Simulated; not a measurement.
# Electron bands of Li₃Sb

Li₃Sb in the cubic space group Fm3̄m; a = 6.573 Å. These bands were taken from an r²SCAN calculation by the program (a plane-wave cutoff of 500 eV and 10 × 10 × 10 k-points). Dots are the computed points. Zero is the top of the valence band.

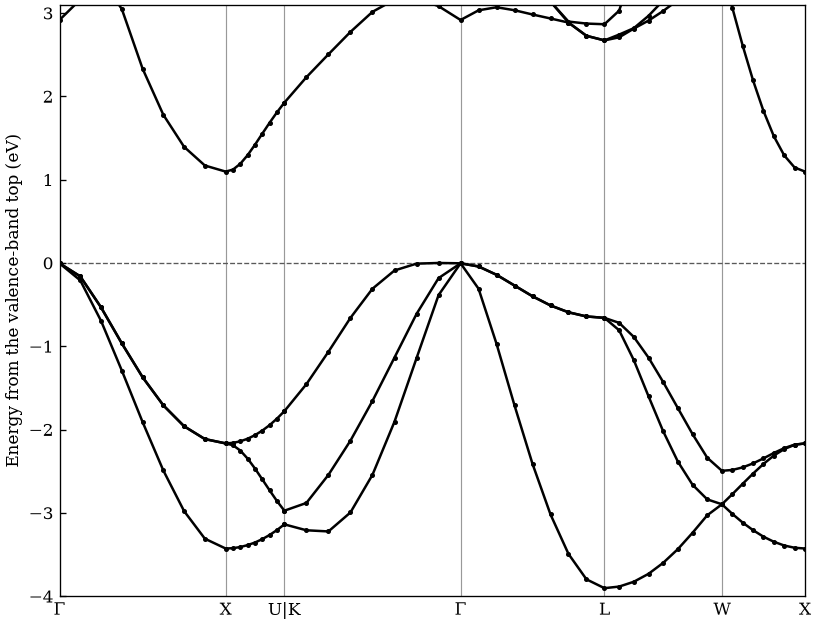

On the lines shown, the highest filled state is between Γ and K (about 13 % of the way from Γ), the lowest empty one at X. That makes an indirect gap of 1.10 eV. Vertical transitions start at 2.92 eV, at Γ. The top valence bands (3 of them) reach down to −3.9 eV. Spin–orbit coupling is left out; with Sb in the crystal it would split and shift some of these bands, gaps included.

```
point  highest filled (eV)  lowest empty (eV)  difference (eV)
    Γ                 0.00               2.92             2.92
    X                −2.17               1.10             3.26
    U                −1.78               1.93             3.70
    K                −1.78               1.93             3.70
    L                −0.66               2.67             3.33
    W                −2.50               3.44             5.93
```

Some of these levels lie outside the frame of the plot.

Cost of the run (SCF, states at listed k-points, bands and DOS, r2SCAN, Li3Sb, 4 atoms, k-mesh 10×10×10, cutoff 500 eV, dense mesh 12×12×12): 6.6 s of wall time on 4 threads of Arm Neoverse V2, shared host.
